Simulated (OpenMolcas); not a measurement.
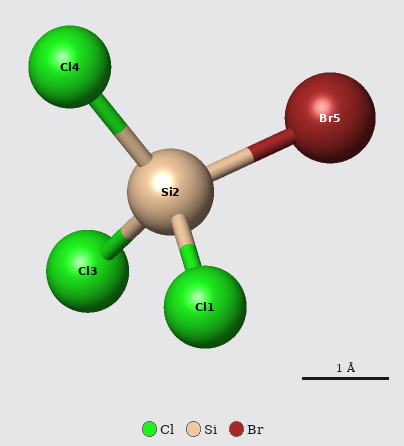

**Figure 1.** The structure as given in the input (ball-and-stick view, seen at a tilt; atoms are numbered from 1 in the order of the input). Bond lengths as drawn: Br–Si 2.19 Å and Cl–Si 2.02 Å.

Energy and gradient calculation, with input and output: SiBrCl$_{3}$

The run: energy and gradient calculation of SiBrCl$_{3}$, SMILES Cl[Si](Cl)(Cl)Br. Method and program: B3LYP/6-31G*, RKS (OpenMolcas 26.06).

The geometry comes from this level: PBE0-D4/def2-TZVP.

The input:
```
&GATEWAY
 BasLib = $CurrDir
 Coord = input.xyz
 Basis = 6-31Gs
 Group = NoSym

&SEWARD
 GridInput
 Grid=UltraFine
 End of Grid

&SCF
 KSDFT = B3LYP
 Thresholds = 1e-10 1e-07 1e-07 1e-05
 PrOrbitals = 0

&ALASKA
```

File input.xyz:
```
5

Cl    -0.852900    -0.217700     1.821600
Si     0.003400    -0.042600    -0.003200
Cl     1.690500    -1.158200    -0.059200
Cl    -1.285700    -0.709700    -1.412800
Br     0.494400     2.054400    -0.387900
```

Run on 1 thread of Intel Xeon (Sapphire Rapids), 64 GiB of memory available, shared host.

Launched with:
```bash
export MOLCAS_MEM=1860
pymolcas mol.input > mol.log
```

What the program printed:
```
--- Start Module: gateway ---

                                              &GATEWAY

                       available to each process: 1.9 GB of memory, 1 thread

 Basis Set     1 Label: CL.6-31GS
 Basis set is read from library:.
 basistype.tbl is not found

 Basis Set     2 Label: SI.6-31GS
 Basis set is read from library:.
 basistype.tbl is not found

 Basis Set     3 Label: CL.6-31GS
 Basis set is read from library:.
 basistype.tbl is not found

 Basis Set     4 Label: BR.6-31GS
 Basis set is read from library:.
 basistype.tbl is not found

++    Symmetry information:
      ---------------------

                    Character Table for C1

                             E
                    a        1  x, y, xy, Rz, z, xz, Ry, yz, Rx, I
--

++    Basis set information:
      ----------------------

      Basis set label: CL.6-31GS.........

      Electronic valence basis set:
      ------------------
      Associated Effective Charge  17.000000 au
      Associated Actual Charge     17.000000 au
      Nuclear Model: Point charge

      Shell  nPrim  nBasis  Cartesian Spherical Contaminant
         s      16       4        X
         p      10       3        X
         d       1       1        X

      Basis set label: SI.6-31GS.........

      Electronic valence basis set:
      ------------------
      Associated Effective Charge  14.000000 au
      Associated Actual Charge     14.000000 au
      Nuclear Model: Point charge

      Shell  nPrim  nBasis  Cartesian Spherical Contaminant
         s      16       4        X
         p      10       3        X
         d       1       1        X

      Basis set label: CL.6-31GS.........

      Electronic valence basis set:
      ------------------
      Associated Effective Charge  17.000000 au
      Associated Actual Charge     17.000000 au
      Nuclear Model: Point charge

      Shell  nPrim  nBasis  Cartesian Spherical Contaminant
         s      16       4        X
         p      10       3        X
         d       1       1        X

      Basis set label: BR.6-31GS.........

      Electronic valence basis set:
      ------------------
      Associated Effective Charge  35.000000 au
      Associated Actual Charge     35.000000 au
      Nuclear Model: Point charge

      Shell  nPrim  nBasis  Cartesian Spherical Contaminant
         s      22       5        X
         p      16       4        X
         d       5       3        X
--

++    Molecular structure info:
      -------------------------

                    ************************************************
                    **** Cartesian Coordinates / bohr, angstrom ****
                    ************************************************

     Center  Label                x              y              z                     x              y              z
        1      CL1             -1.611747      -0.411393       3.442325             -0.852900      -0.217700       1.821600
        2      SI2              0.006425      -0.080502      -0.006047              0.003400      -0.042600      -0.003200
        3      CL3              3.194582      -2.188681      -0.111872              1.690500      -1.158200      -0.059200
        4      CL4             -2.429621      -1.341139      -2.669805             -1.285700      -0.709700      -1.412800
        5      BR5              0.934281       3.882253      -0.733025              0.494400       2.054400      -0.387900

                    ***************************************
                    *    InterNuclear Distances / bohr    *
                    ***************************************

               1 CL1           2 SI2           3 CL3           4 CL4           5 BR5
    1 CL1      0.000000
    2 SI2      3.823512        0.000000
    3 CL3      6.236335        3.823606        0.000000
    4 CL4      6.236303        3.823497        6.236426        0.000000
    5 BR5      6.507781        4.134349        6.507767        6.507747        0.000000

                    *******************************************
                    *    InterNuclear Distances / angstrom    *
                    *******************************************

               1 CL1           2 SI2           3 CL3           4 CL4           5 BR5
    1 CL1      0.000000
    2 SI2      2.023315        0.000000
    3 CL3      3.300126        2.023365        0.000000
    4 CL4      3.300110        2.023308        3.300174        0.000000
    5 BR5      3.443769        2.187803        3.443762        3.443752        0.000000
--

            Nuclear Potential Energy            718.56852616 au

--- Stop Module: gateway /rc=_RC_ALL_IS_WELL_ ---

--- Start Module: seward ---

                                              &SEWARD

                       available to each process: 1.9 GB of memory, 1 thread

               SEWARD will generate:
                  Multipole Moment integrals up to order  2
                  Kinetic Energy integrals
                  Nuclear Attraction integrals (point charge)
                  One-Electron Hamiltonian integrals
                  Velocity integrals
                  Orbital angular momentum around (  0.2092   0.7852  -0.1649 )
                  Velocity quadrupole around (  0.2092   0.7852  -0.1649 )
                  Two-Electron Repulsion integrals

                   Integrals are discarded if absolute value <: 1.00E-14
                   Integral cutoff threshold is set to       <: 1.00E-16

            Nuclear Potential Energy            718.56852616 au

      Basis set specifications :
      Symmetry species         a
      Basis functions          111

--- Stop Module: seward /rc=_RC_ALL_IS_WELL_ ---
--- Module seward spent 5 seconds ---

--- Start Module: scf ---

                                                &SCF

                       available to each process: 1.9 GB of memory, 1 thread

 ###############################################################################
 ###     Minimized-density-differences option turned off!                    ###
 ###############################################################################
++    Input section:
      --------------

      Header of the integral files:

      Cartesian coordinates in angstrom:
      -----------------------------------------------------
      No.  Label        X            Y            Z
      -----------------------------------------------------
       1   CL1       -0.85290000  -0.21770000   1.82160000
       2   SI2        0.00340000  -0.04260000  -0.00320000
       3   CL3        1.69050000  -1.15820000  -0.05920000
       4   CL4       -1.28570000  -0.70970000  -1.41280000
       5   BR5        0.49440000   2.05440000  -0.38790000
      -----------------------------------------------------
      Nuclear repulsion energy =  718.56852616
--

++    Orbital specifications:
      -----------------------

      Symmetry species               1
                                     a
      Frozen orbitals                0
      Occupied orbitals             50
      Secondary orbitals            61
      Deleted orbitals               0
      Total number of orbitals     111
      Number of basis functions    111
--

      Molecular charge                           0.000

      Numerical integration parameters
      --------------------------------
      Radial quadrature type:                         MHL
      Size of radial grid:                            99
      Lebedev angular grid:                           41
      Angular grid pruned with the crowding factor:  1.00E+10
                                 and fading factor:  1.00E+01
      Screening threshold for integral computation:   1.00E-11
      Radial quadrature accuracy:                     1.00E-25
      Maximum batch size:                             128
      AO values are stored on disk
      The same grid will be used for all iterations.

      DFT functional specifications
      -----------------------------
      Using Libxc version: 6.2.2
      Please cite the following reference:
      S. Lehtola, C. Steigemann, M. J.T. Oliveira, and M. A.L. Marques.,  SoftwareX 7, 1–5 (2018) doi:10.1016/j.softx.2017.11.002

      * B3LYP

++    Optimization specifications:
      ----------------------------

      SCF Algorithm: Conventional
      D(i)-D(i-1) density differences are used
      Number of density matrices in core                 5
      Maximum number of NDDO SCF iterations            400
      Maximum number of HF SCF iterations              400
      Threshold for SCF energy change             1.00E-10
      Threshold for density matrix                1.00E-07
      Threshold for Fock matrix                   1.00E-07
      Threshold for linear dependence             1.00E-09
      Threshold at which DIIS is turned on        1.50E-01
      Maximum depth in the DIIS procedure                5
      Maximum depth in the BFGS Hessian update          30
      Threshold at which QNR/C2DIIS is turned on  7.50E-02
      Threshold for Norm(delta) (QNR/C2DIIS)      1.00E-05
      All orbitals punched on: SCFORB
--

      Input vectors read from INPORB
      Orbital file label: *Guess orbitals

++ Convergence information
                                   B3LYP      iterations: Energy and convergence statistics

Iter     Tot. B3LYP      One-elec.       Two-elec.     Energy      Max Dij or  Max Fij      DNorm      TNorm      AccCon     Time
         Energy          Energy          Energy        Change      Delta Norm                                                in Sec.

 The total and one-electron energies are shifted by a value of      4000. a.u.

   1  -243.338063823 -3467.877429970  2505.970839986   0.00E+00    5.85E-01*   1.72E+00*    1.53E+01   8.24E+02   None         2.
   2  -243.299351485 -3494.461373498  2532.593495852   3.87E-02*   2.04E-01*   1.40E-01*    6.19E+00   8.29E+02   EDIIS        1.
   3  -244.088364924 -3479.488382731  2516.831491646  -7.89E-01*   2.55E-01*   6.89E-02*    2.43E+00   8.26E+02   EDIIS        1.
   4  -244.040912417 -3481.403938570  2518.794499992   4.75E-02*   3.36E-02*   3.48E-02*    1.76E+00   8.27E+02   EDIIS        1.
   5  -244.152770079 -3480.304072566  2517.582776326  -1.12E-01*   6.65E-03*   4.18E-03*    2.30E-01   8.27E+02   c2DIIS       1.
   6  -244.153998681 -3480.191779162  2517.469254320  -1.23E-03*   9.59E-03*   1.50E-03*    5.06E-02   8.27E+02   QNRc2DIIS    1.
   7  -244.153985263 -3480.294285608  2517.571774184   1.34E-05*   5.15E-03*   1.76E-03*    5.53E-02   8.27E+02   QNRc2DIIS    1.
   8  -244.154048590 -3480.200663364  2517.478088614  -6.33E-05*   2.13E-04*   6.69E-05*    2.97E-02   8.27E+02   QNRc2DIIS    1.
   9  -244.154048701 -3480.218167939  2517.495593077  -1.12E-07*   3.22E-05*   2.14E-05*    1.41E-03   8.27E+02   QNRc2DIIS    1.
  10  -244.154048704 -3480.217020521  2517.494445657  -2.48E-09*   9.25E-06    3.86E-06*    1.79E-04   8.27E+02   QNRc2DIIS    1.
  11  -244.154048704 -3480.216738145  2517.494163280  -2.13E-10*   2.07E-06    9.93E-07*    4.71E-05   8.27E+02   QNRc2DIIS    1.
  12  -244.154048704 -3480.216818605  2517.494243740  -8.19E-12    5.74E-07    5.09E-07*    1.41E-05   8.27E+02   QNRc2DIIS    1.
  13  -244.154048704 -3480.216788708  2517.494213843  -9.09E-13    1.51E-07    1.24E-07*    3.19E-06   8.27E+02   QNRc2DIIS    1.
  14  -244.154048704 -3480.216794960  2517.494220095   3.64E-12*   2.08E-08    1.17E-08     9.11E-07   8.27E+02   QNRc2DIIS    1.
  15  -244.154048704 -3480.216794790  2517.494219925  -3.64E-12    4.75E-09    3.01E-09     1.22E-07   8.27E+02   QNRc2DIIS    1.

       Convergence after  15 Iterations
--

 *****************************************************************************************************************************
 *                                             SCF/KS-DFT Program, Final results                                             *
 *                                                       Final Results                                                       *
 *****************************************************************************************************************************

::    Total KS-DFT energy                           -4244.1540487041
      One-electron energy                           -7480.2167947900
      Two-electron energy                            2517.4942199251
      Nuclear repulsion energy                        718.5685261608
      Kinetic energy (interpolated)                  4232.3825053059
      Virial theorem                                    1.0027813042
      Total spin, S(S+1)                                0.0000000000
      Total spin, S                                     0.0000000000
      Max non-diagonal density matrix element           0.0000000029
      Max non-diagonal Fock matrix element              0.0000000013

      No orbitals printed

++    Molecular charges:
      ------------------

      Mulliken charges per centre
      ---------------------------

                CL1     SI2     CL3     CL4     BR5
      Total   17.1293 13.4855 17.1293 17.1293 35.1266

      N-E     -0.1293  0.5145 -0.1293 -0.1293 -0.1266

      Total electronic charge=  100.000000

      Total            charge=   -0.000000
--

++    Molecular properties:
      ---------------------

      Charge (e):
                      =   -0.0000
      Dipole Moment (debye):
      Origin of the operator (angstrom)=    0.1107    0.4155   -0.0872
                   X=  5.4052E-02               Y=  2.3222E-01               Z= -4.2660E-02           Total=  2.4221E-01
      Quadrupole Moment (debye*angstrom):
      Origin of the operator (angstrom)=    0.1107    0.4155   -0.0872
                  XX= -6.9167E+01              XY=  2.3320E-01              XZ= -4.2623E-02              YY= -6.8227E+01
                  YZ= -1.8229E-01              ZZ= -6.9187E+01
      In traceless form (debye*angstrom)
                  XX= -4.5945E-01              XY=  3.4980E-01              XZ= -6.3935E-02              YY=  9.4998E-01
                  YZ= -2.7344E-01              ZZ= -4.9053E-01
--

--- Stop Module: scf /rc=_RC_ALL_IS_WELL_ ---
--- Module scf spent 20 seconds ---

--- Start Module: alaska ---

                                              &ALASKA

                       available to each process: 1.9 GB of memory, 1 thread

                     Threshold for contributions to the gradient: 1.000E-07

                    ********************************************
                    * Symmetry Adapted Cartesian Displacements *
                    ********************************************

           Irreducible representation : a
           Basis function(s) of irrep: x, y, xy, Rz, z, xz, Ry, yz, Rx, I

 Basis Label        Type   Center Phase
   1   CL1          x         1     1
   2   CL1          y         1     1
   3   CL1          z         1     1
   4   SI2          x         2     1
   5   SI2          y         2     1
   6   SI2          z         2     1
   7   CL3          x         3     1
   8   CL3          y         3     1
   9   CL3          z         3     1
  10   CL4          x         4     1
  11   CL4          y         4     1
  12   CL4          z         4     1
  13   BR5          x         5     1
  14   BR5          y         5     1
  15   BR5          z         5     1

                     No automatic utilization of translational and rotational invariance of the energy is employed.

 Rotational correction to the DFT gradient is turned off due to close-to-degeneracy problems!

 DFT contribution computed for a moving grid.

 Conventional ERI gradients!

 **************************************************
 *              Molecular gradients               *
 **************************************************

  Irreducible representation: a
 ------------------------------------------------------------------------------------------
                              X                       Y                       Z
 ------------------------------------------------------------------------------------------
  CL1               5.04693238581311E-03    1.30964776452203E-03   -1.06639766722694E-02
  SI2              -5.76157983864345E-04   -2.37839893399361E-03    4.37598135714534E-04
  CL3              -9.71980619031143E-03    6.76521471089941E-03    2.77684626153352E-04
  CL4               7.55685717324894E-03    4.16467912129903E-03    8.14087231242766E-03
  BR5              -2.30782538476859E-03   -9.86114266291338E-03    1.80782159798198E-03
 ------------------------------------------------------------------------------------------

--- Stop Module: alaska /rc=_RC_ALL_IS_WELL_ ---
--- Module alaska spent 14 seconds ---

.##################.
.# Happy landing! #.
.##################.

    Timing: Wall=41.57 User=37.14 System=4.36
```

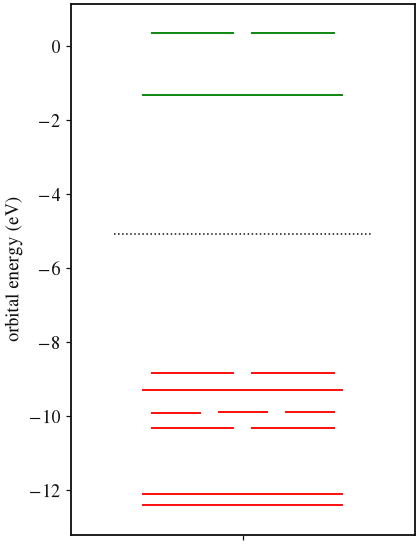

**Figure 2.** Orbital energies near the frontier; the dotted line parts filled from empty levels, and levels within 0.02 eV of each other stand side by side. Highest filled −8.82 eV, lowest empty −1.32 eV, 7.50 eV apart.

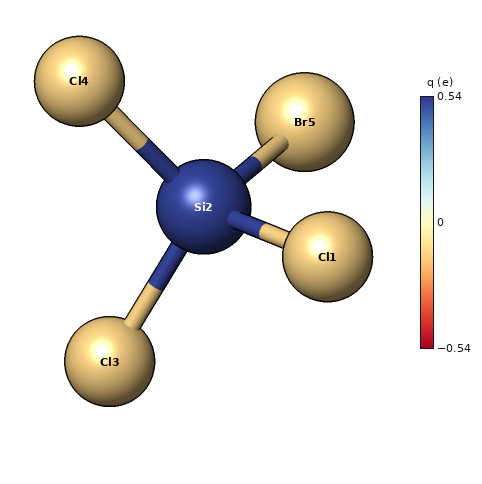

**Figure 3.** Mulliken charges, as the colour of each atom (ball-and-stick view, seen at a tilt; atoms are numbered from 1 in the order of the input). By element: Cl −0.13, Si +0.51 and Br −0.13 e.

Summary:

- outcome: converged
- total energy: −4244.154049 hartree
- basis functions: 111
- largest force: 0.610 eV/Å
- HOMO: −8.82 eV
- LUMO: −1.32 eV
- dipole moment: 0.24 debye
- wall time: 42 s
- peak memory: 0.66 GiB
